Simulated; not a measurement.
# A wrong correction and its price: Br_i in SrBr₂

A Br interstitial, placed in a void with 6 neighbours (Br_i) in SrBr₂ (Pnma), in a supercell of 72 atoms, by PBEsol. The same total energies are turned into formation energies twice: with the image charges screened by the host's static dielectric constant, and with no image correction.

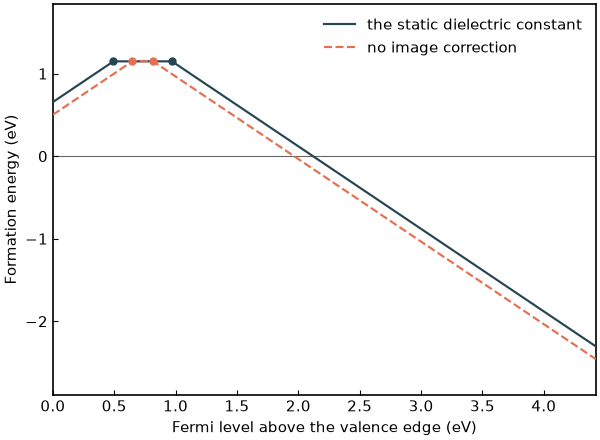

```
charge state  static dielectric constant (eV)  no image correction (eV)  difference (eV)
          +1                             0.65                      0.50            −0.15
           0                             1.15                      1.15             0.00
          −1                             2.12                      1.96            −0.15
```

A very large dielectric constant was given, which removes the image correction; the state −1 shifts down by 0.15 eV, while the neutral one stays. ε(+1/0) moves from 0.49 to 0.65 eV above the valence edge. Energies are for the Fermi level at the valence edge, with pure elements as references.

Unless a measurement is named, the values are calculated.

Wall times in the study that this comes from, which may hold more runs than are used here, all on 8 threads of Arm Neoverse N1, shared host:

| run | level | formula | atoms | charge | k-mesh | cutoff | runs | wall time |
| --- | --- | --- | --- | --- | --- | --- | --- | --- |
| relaxation of atoms | PBEsol | Sr24Br49 | 73 | -1 | 1×1×1 | 420 eV | 1 | 4.1 min |
| relaxation of atoms | PBEsol, spin-polarised | Sr24Br49 | 73 | 0 | 1×1×1 | 420 eV | 1 | 14 min |
| relaxation of atoms | PBEsol | Sr24Br49 | 73 | +1 | 1×1×1 | 420 eV | 1 | 14 min |
| relaxation of atoms | PBEsol, spin-polarised | Sr24Br49 | 73 | +1 | 1×1×1 | 420 eV | 1 | 22 min |
| relaxation of atoms and bands | PBEsol | SrBr2 | 12 | 0 | 1×3×2 | 420 eV | 1 | 1.7 min |
| SCF, from a saved state | PBEsol | Sr24Br49 | 73 | -1 | 2×2×2 | 420 eV | 1 | 7.3 min |
| SCF, from a saved state | PBEsol, spin-polarised | Sr24Br49 | 73 | 0 | 2×2×2 | 420 eV | 3 | 12 to 16 min each |
| SCF and fields at the nuclei, from a saved state | PBEsol, spin-polarised | Sr24Br49 | 73 | 0 | 2×2×2 | 420 eV | 1 | 13 min |
| SCF, from a saved state | PBEsol | Sr24Br49 | 73 | +1 | 2×2×2 | 420 eV | 1 | 6.5 min |
| SCF and fields at the nuclei, from a saved state | PBEsol, spin-polarised | Sr24Br49 | 73 | +1 | 2×2×2 | 420 eV | 1 | 10 min |
| SCF and bands | PBEsol | SrBr2 | 12 | 0 | 2×6×4 | 420 eV | 1 | 46 s |
| place-levels (post-processing) | PBEsol | Sr24Br49 | 73 | 0 | – | – | 1 | 0.84 s |
| place-levels (post-processing) (altered settings) | PBEsol | Sr24Br49 | 73 | 0 | – | – | 1 | 0.81 s |

Each time is that of one step. Some steps read the files of earlier runs, which need not all be listed here.
